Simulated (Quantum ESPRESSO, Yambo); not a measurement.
# A GW chain in Yambo: PbSe (Clausthalite), part 3 of 3

Wanted: ground state, empty states, screening and self-energy for PbSe (Clausthalite).

Quantum ESPRESSO 7.5 and Yambo 5.3.0; PBE and many-body steps on it, plane waves. Known limits of the many-body steps: not at the basis limit; model gap, bands may invert with spin-orbit coupling; no spin-orbit coupling; coarse k mesh.

So far. Step 3 (Bands along the symmetry lines): The gap is 0.298 eV, as in the run before at this level. Step 4 (Empty states on the mesh, 4×4×4 mesh, 107 bands): On this mesh the gap is 0.298 eV.

### 6. Screening and self-energy, 4×4×4 mesh, 107 bands, screening to 149.7 eV

Now the one-shot GW correction: screening in the RPA, then the self-energy of the levels asked for.

This step: G0W0 on PBE, plane waves, norm-conserving pseudopotentials.

Contents of gw1.in:

```
HF_and_locXC
gw0
dyson
ppa
em1d
rim_cut
RandQpts= 1000000
RandGvec= 1 RL
EXXRLvcs= 104 Ry
VXCRLvcs= 416 Ry
Chimod= "HARTREE"
% BndsRnXp
 1 | 107 |
%
NGsBlkXp= 11 Ry
% LongDrXp
 1 | 1 | 1 |
%
% GbndRnge
 1 | 107 |
%
DysSolver= "n"
ExtendOut
PPAPntXp= 27.21138 eV
% QPkrange
 3 | 3 | 22 | 25 |
 1 | 1 | 22 | 25 |
%
```

Launch:

```
OMP_NUM_THREADS=1 mpirun -n 4 yambo -F gw1.in -J gw1 -C gw1 > gw1.log
```

Output:

```text
 Yambo, version 5.3.0

 [02] CORE Variables Setup
 =========================

  [... cell, symmetries and grids as in the set-up ...]

  [02.05] Energies & Occupations
  ==============================

  [X] === General ===
  [X] Electronic Temperature                        :  0.000000  0.000000 [eV K]
  [X] Bosonic    Temperature                        :  0.000000  0.000000 [eV K]
  [X] Finite Temperature mode                       : no
  [X] El. density                                   :  0.80221E+24 [cm-3]
  [X] Fermi Level                                   :  10.89615 [eV]

  [X] === Gaps and Widths ===
  [X] Conduction Band Min                           :  0.297510 [eV]
  [X] Valence Band Max                              :  0.000000 [eV]
  [X] Filled Bands                                  :  23
  [X] Empty Bands                                   :   24  107
  [X] Direct Gap                                    :  0.297510 [eV]
  [X] Direct Gap localized at k                     :  3
  [X] Indirect Gap                                  :  0.297510 [eV]
  [X] Indirect Gap between kpts                     :  3  3
  [X] Last valence band width                       :  3.231584 [eV]
  [X] 1st conduction band width                     :  4.417137 [eV]

 [03] Transferred momenta grid and indexing
 ==========================================

 IBZ Q-points                                      :   8
 BZ  Q-points                                      :   64

 K/Q-points units:
 rlu = crystal or reduced units; cc = cartesian coordinates; iku = interal k-units

 Q [1]          [rlu]:  0.000000  0.000000  0.000000
 Q [2]          [rlu]: -0.51579E-17 -0.51579E-17  0.25000
 Q [3]          [rlu]:  0.10316E-16  0.10316E-16 -0.50000
 Q [4]          [rlu]:  0.93036E-17  0.25000      0.25000
 Q [5]          [rlu]:  0.22598E-16  0.25000      0.50000
 Q [6]          [rlu]:  0.10316E-16  0.25000     -0.25000
 Q [7]          [rlu]: -0.18607E-16 -0.50000     -0.50000
 Q [8]          [rlu]:  0.250000 -0.500000 -0.250000

 [04] Coloumb potential Random Integration (RIM)
 ===============================================

  [04.01] RIM initialization
  ==========================

  * Diagonal components only detected *

  8 x (sBL volume)        :  0.080128 [a.u.]
  sBZ random points       :  1000000
  Points outside the sBZ  :   7987327
  RL volume               :  0.641021 [a.u.]
  Integrated volume       :  0.642038 [a.u.]

  [04.02] RIM integrals
  =====================

  Gamma point sphere radius             :  0.078201 [a.u.]
  Points outside the sphere             :   799513
  [Int_sBZ(q=0) 1/q^2]*(Vol_sBZ)^(-1/3) =:  7.764325
                                 should be <:  7.795600

  Summary of Coulomb integrals for non-metallic bands |Q|[au] RIM/Bare

  Q [1] 0.100000E-4 0.995988 * Q [2] 0.235200 1.066323
  Q [4] 0.271586 1.065367 * Q [6] 0.384081 1.027419
  Q [5] 0.450374 1.020609 * Q [3] 0.470401 1.018019
  Q [7] 0.543172 1.014680 * Q [8] 0.607285 1.011727

 [05] Dipoles
 ============

  [05.01] Setup: observables and procedures
  =========================================

 [06] Dynamic Dielectric Matrix (PPA)
 ====================================

 [WR./gw1//ndb.pp]---------------------------------------------------------------
  Brillouin Zone Q/K grids (IBZ/BZ)                :    8   64    8   64
  RL vectors                                       :   8099 [WF]
  Coulomb cutoff potential                         : none
  Electronic Temperature                           :  0.000000 [K]
  Bosonic    Temperature                           :  0.000000 [K]
  PPA    diel. fun.  energies                      : Perdew, Burke & Ernzerhof(X)+Perdew, Burke & Ernzerhof(C)
  wavefunctions                                    : Perdew, Burke & Ernzerhof(X)+Perdew, Burke & Ernzerhof(C)
  Global Gauge                                     : length
  X matrix size                                    :  283
  X band range                                     :    1  107
  X e/h energy range                               : -1.000000 -1.000000 [eV]
  X Time ordering                                  : R
  X Hxc Kernel                                     : HARTREE
  X Drude frequency                                :  0.000000  0.000000
  X poles                                          :  100.0000 [o/o]
  RL vectors in the sum                            :   8099
  [r,Vnl] included                                 : yes
  Field direction                                  :  0.577350E-5  0.577350E-5  0.577350E-5
  BZ energy Double Grid                            : no
  BZ energy DbGd points                            : 0
  BZ Q point size factor                           : -1.000000
  X Optical Averaged directions                    : none

 [07] Local Exchange-Correlation + Non-Local Fock
 ================================================

 [VXC] Plane waves :   55369
 [EXS] Plane waves :   6975

 QP @ state[ 1 ] K range:  1  1
 QP @ state[ 1 ] b range:  22  25
 QP @ state[ 2 ] K range:  3  3
 QP @ state[ 2 ] b range:  22  25

 [xc] Functional : Perdew, Burke & Ernzerhof(X)+Perdew, Burke & Ernzerhof(C)
 [xc] LIBXC used to calculate xc functional
  PP Number of Atomic Species                      :  2
  NLCC RL compoments                               :   55369
  PP Number of Atomic Species                      :  2
  NLCC RL compoments                               :   55369

 [xc] E_xc :  -41.15683 [Ha]
      E_xc :  -82.31366 [Ry]

  Local XC kind (lXC) : Perdew, Burke & Ernzerhof(X)+Perdew, Burke & Ernzerhof(C)
  Non-Local XC kind (nlXC) : Hartree-Fock

  Corrections @ K [1] :  [eV]
 <22|nlXC|22> = -15.88489 -0.72744E-18 <22|lXC|22> = -13.40212 -0.18882E-15
 <23|nlXC|23> = -15.88488 -0.85795E-17 <23|lXC|23> = -13.40212  0.14161E-15
 <24|nlXC|24> = -7.263871  0.53560E-18 <24|lXC|24> = -12.07268  0.67672E-23
 <25|nlXC|25> = -7.263923 -0.36584E-17 <25|lXC|25> = -12.07267 -0.14161E-15

  Corrections @ K [3] :  [eV]
 <22|nlXC|22> = -16.19087 -0.10529E-17 <22|lXC|22> = -13.87785  0.94409E-16
 <23|nlXC|23> = -15.40188 -0.16873E-16 <23|lXC|23> = -14.43831 -0.26539E-16
 <24|nlXC|24> = -7.331940 -0.52934E-17 <24|lXC|24> = -10.42884 -0.23602E-16
 <25|nlXC|25> = -7.404208 -0.41319E-18 <25|lXC|25> = -10.87734  0.64669E-20

 [08] Dyson equation: Newton solver
 ==================================

  [08.01] G0W0 (W PPA)
  ====================

  [  GW  ] Bands range     :    1  107
  [GW/PPA] G damping       :  0.100000 [eV]

  QP @ state[ 1 ] K range:  1  1
  QP @ state[ 1 ] b range:  22  25
  QP @ state[ 2 ] K range:  3  3
  QP @ state[ 2 ] b range:  22  25

   Sc/G bands                                       :    1  107
   Sc/G damping                                     :  0.100000 ev
   Sc bands terminator                              : no
   Sx RL components                                 :   6975

   QP @ state[ 1 ] K range                          :  1  1
   QP @ state[ 1 ] b range                          :  22  25
   QP @ state[ 2 ] K range                          :  3  3
   QP @ state[ 2 ] b range                          :  22  25
   GF energies kind                                 : Perdew, Burke & Ernzerhof(X)+Perdew, Burke & Ernzerhof(C)
   GF WF`s kind                                     : Perdew, Burke & Ernzerhof(X)+Perdew, Burke & Ernzerhof(C)
   Xs energies kind                                 : Perdew, Burke & Ernzerhof(X)+Perdew, Burke & Ernzerhof(C)
   Xs WF`s kind                                     : Perdew, Burke & Ernzerhof(X)+Perdew, Burke & Ernzerhof(C)

 [11] Game Over & Game summary
```

Numbers from this step:

- G0W0 gap on the points computed: 0.3212 eV
- starting gap on the mesh: 0.2975 eV
- k of the valence top: 0, 0, -0.5
- k of the conduction bottom: 0, 0, -0.5
- least direct G0W0 gap on the computed points: 0.3212 eV
- Z at the valence top: 0.7952
- Z at the conduction bottom: 0.8093

The gap on the mesh goes from 0.30 eV to 0.32 eV, a correction of +0.02 eV.

Limits: finite bands, cutoff and mesh; model gap, bands may invert with spin-orbit coupling; no spin-orbit coupling; coarse k mesh. v1 is the top filled band, c1 the lowest empty one. Levels before and after the correction, in eV, zero at the valence-band top of each column:

```tsv
	conduction bottom	valence top
Kohn-Sham	0.30	0.00
G0W0	0.32	0.00
```

```tsv
	level	energy (eV)
Kohn-Sham	(0 0 -0.5) v2	-1.469
Kohn-Sham	(0 0 -0.5) v1	0.000
Kohn-Sham	(0 0 -0.5) c1	0.298
Kohn-Sham	(0 0 -0.5) c2	1.703
G0W0	(0 0 -0.5) v2	-1.687
G0W0	(0 0 -0.5) v1	0.000
G0W0	(0 0 -0.5) c1	0.321
G0W0	(0 0 -0.5) c2	1.867
```

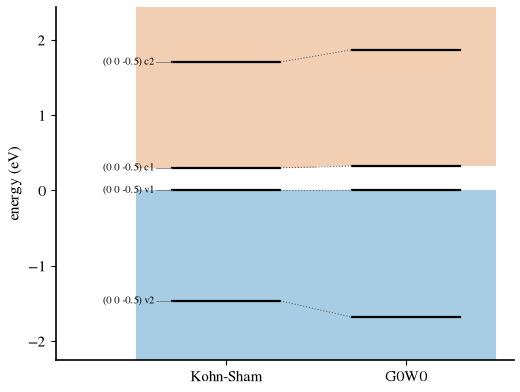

Levels before and after the correction. Shaded: valence and conduction bands.

### 7. Where the time went

Times are wall times on the hardware named with each run, good to a factor of about two.

```tsv
step	time	memory (GiB)
ground state	18 s	0.39
bands along the symmetry lines	12 s	0.31
empty states on the mesh	15 s	0.49
```

### 8. What came out

```
PBE gap              : 0.30 eV, direct
G0W0 gap on the mesh : 0.32 eV
GW settings          : 4×4×4 mesh, 107 bands, screening to 149.7 eV, Godby-Needs plasmon pole
known limits         : not at the basis limit; model gap, bands may invert with spin-orbit coupling; no spin-orbit coupling; coarse k mesh
```

What this shows: G0W0 moves the gap on the mesh from 0.30 eV to 0.32 eV (+0.02 eV), with Z of 0.80 and 0.81 at the edges. Only 2 of the mesh's irreducible points were corrected, so a valley elsewhere could overtake. The dearest step here is «screening and self-energy». Bands and cutoff are finite, so the gap is not at the basis limit. The miss can reach some tenths of an eV and take either sign; the mesh is an error of its own. In the G0W0 run levels were corrected at 2 k points alone, so a gap called «on the mesh» is the least over those, and an edge elsewhere would be missed. The 4×4×4 mesh is coarse for this cell, which bears on the long-range parts of exchange and screening. Where an edge is built on 6p states of lead, bismuth or thallium, scalar-relativistic gaps usually stand too wide, by a few tenths to over one eV. With atoms this heavy and so narrow a gap, spin-orbit coupling can invert the bands. These scalar-relativistic gaps are then model values, not to be set against experiment, and a spin-orbit change taken from DFT can't simply be added.

[Paths, hosts, dates, memory and timing lines, banners, echoed tables and standing remarks are left out of the program output.]

[Logs are printed without paths, hosts, clocks, repeated set-up lines and the standing remarks that a program may print on its own settings, such as how far it seeks lower states.]

[Runs of the session that timed out or met a known fault of the program may be left out.]

[Hosts, paths, dates, database ids (printed as entryN), source tags and the programs' standing remarks are cut or masked in the printed files.]
